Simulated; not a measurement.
# Charge states of V_F(2) in SrMgF₄

An F vacancy (V_F(2)) in SrMgF₄ (Cmc2₁), in a supercell of 216 atoms, by PBEsol. The number in brackets tells inequivalent sites apart, in the order of the run's input. Formation energies are given with chemical potentials of the pure elements. For F this is the F-rich limit, where the defect costs the most; other conditions shift all charge states alike. The solid line is the lowest formation energy, dotted lines continue each charge state, and the slope is the charge.

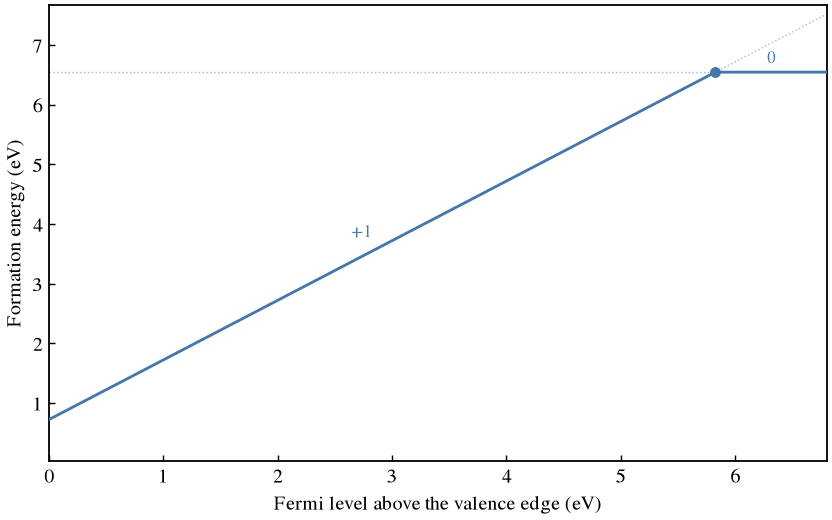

As the Fermi level rises through the gap, the lowest state goes +1 → 0. The transition level is ε(+1/0) = 5.83 eV, counted from the valence edge.

Charge states from +1 to 0 were run. The corrections for finite cell size reach 0.10 eV. The gap of 6.80 eV is that of PBEsol, which is as a rule too small; with a hybrid functional levels can move by an eV or more too. Whether SrMgF₄ takes this structure at room conditions isn't tested here.

Unless a measurement is named, the values are calculated.

Wall times in the study that this comes from, which may hold more runs than are used here, on shared hosts:

| run | level | formula | atoms | charge | k-mesh | cutoff | hardware | runs | wall time |
| --- | --- | --- | --- | --- | --- | --- | --- | --- | --- |
| cell relaxation | PBEsol | SrMgF4 | 12 | 0 | 7×7×5 | 420 eV | 1 × NVIDIA GB200 (shared by up to 2 runs) with 12 threads of Arm Neoverse V2 | 1 | 6.2 s |
| DFPT phonons | PBEsol | SrMgF4 | 12 | 0 | 6×6×5 | 420 eV | 1 × NVIDIA GB200 (shared by up to 2 runs) with 12 threads of Arm Neoverse V2 | 1 | 20 s |
| SCF | PBEsol | SrMgF4 | 12 | 0 | 7×7×5 | 420 eV | 1 × NVIDIA GB200 (shared by up to 2 runs) with 12 threads of Arm Neoverse V2 | 1 | 1.1 s |
| SCF | PBEsol | SrMgF4 | 216 | 0 | 1×1×1 | 420 eV | 1 × NVIDIA GB200 (shared by up to 2 runs) with 12 threads of Arm Neoverse V2 | 1 | 1.9 s |
| relaxation of atoms | PBEsol | SrMgF4 | 216 | 0 | 1×1×1 | 420 eV | 1 × NVIDIA GB200 (shared by up to 2 runs) with 12 threads of Arm Neoverse V2 | 2 | 2.6 to 7.8 s each |
| relaxation of atoms | PBEsol | Sr36Mg36F143 | 215 | +1 | 1×1×1 | 420 eV | 1 × NVIDIA GB200 (shared by up to 2 runs) with 12 threads of Arm Neoverse V2 | 1 | 12 s |
| relaxation of atoms | PBEsol, spin-polarised | Sr36Mg36F143 | 215 | 0 | 1×1×1 | 420 eV | 1 × NVIDIA GB200 (shared by up to 2 runs) with 12 threads of Arm Neoverse V2 | 1 | 20 s |
| relaxation of atoms | PBEsol | SrMgF4 | 36 | 0 | 1×3×2 | 420 eV | 1 × NVIDIA GB200 (shared by up to 2 runs) with 12 threads of Arm Neoverse V2 | 1 | 1.8 s |
| SCF, from a saved state | PBEsol | Sr36Mg36F143 | 215 | +1 | 1×1×1 | 420 eV | 1 × NVIDIA GB200 (shared by up to 2 runs) with 12 threads of Arm Neoverse V2 | 1 | 5 s |
| SCF, from a saved state | PBEsol, spin-polarised | Sr36Mg36F143 | 215 | 0 | 1×1×1 | 420 eV | 1 × NVIDIA GB200 (shared by up to 2 runs) with 12 threads of Arm Neoverse V2 | 1 | 4.5 s |
| SCF and fields at the nuclei, from a saved state | PBEsol, spin-polarised | Sr36Mg36F143 | 215 | 0 | 1×1×1 | 420 eV | 1 × NVIDIA GB200 (shared by up to 2 runs) with 12 threads of Arm Neoverse V2 | 1 | 16 s |
| SCF | PBEsol | SrMgF4 | 36 | 0 | 1×3×2 | 420 eV | 1 × NVIDIA GB200 (shared by up to 2 runs) with 12 threads of Arm Neoverse V2 | 1 | 3.1 s |
| SCF and bands | PBEsol | SrMgF4 | 12 | 0 | 7×7×5 | 420 eV | 1 × NVIDIA GB200 (shared by up to 2 runs) with 12 threads of Arm Neoverse V2 | 1 | 4.3 s |
| place-levels (post-processing) | PBEsol | Sr36Mg36F143 | 215 | 0 | – | – | 12 threads of Arm Neoverse V2 | 1 | 0.39 s |

Each time is that of one step. Some steps read the files of earlier runs, which need not all be listed here.
